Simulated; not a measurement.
# The crystal structure of Al₂ZnSe₄

Al₂ZnSe₄ in the tetragonal space group I4̄, with a = 5.626 Å and c = 10.985 Å. Cell and atoms were relaxed with PBE.

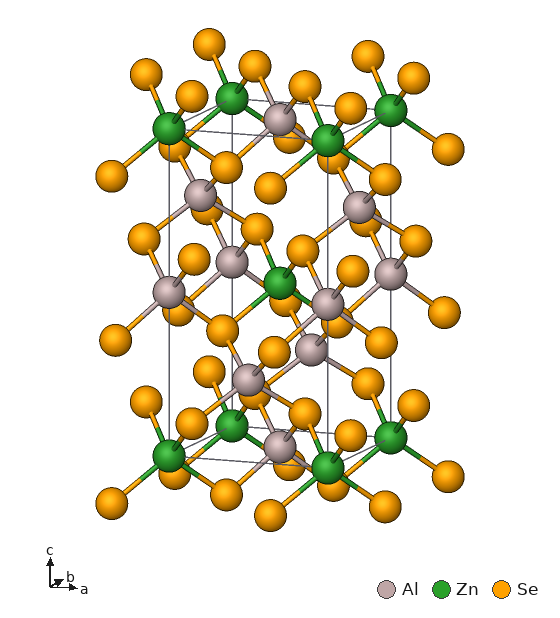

The frame is the conventional cell. Atoms beyond the cell are drawn where they complete the neighbours of those inside.

**By how many Se atoms is Al surrounded, and in which shape?** Four Se, at the corners of a tetrahedron, 2.42–2.43 Å away.

**By how many Se atoms is Zn surrounded, and in which shape?** Four Se, at the corners of a regular tetrahedron, 2.50 Å away.

**And seen from Se: to which atoms is it bound?** To two Al and one Zn.

Whether Al₂ZnSe₄ takes this structure at room conditions isn't tested here.

The run (cell relaxation, PBE, Al2ZnSe4, 7 atoms, k-mesh 7×7×7, cutoff 420 eV) took 3.1 min on 1 thread of AMD EPYC 7R43 (Zen 3), shared host.
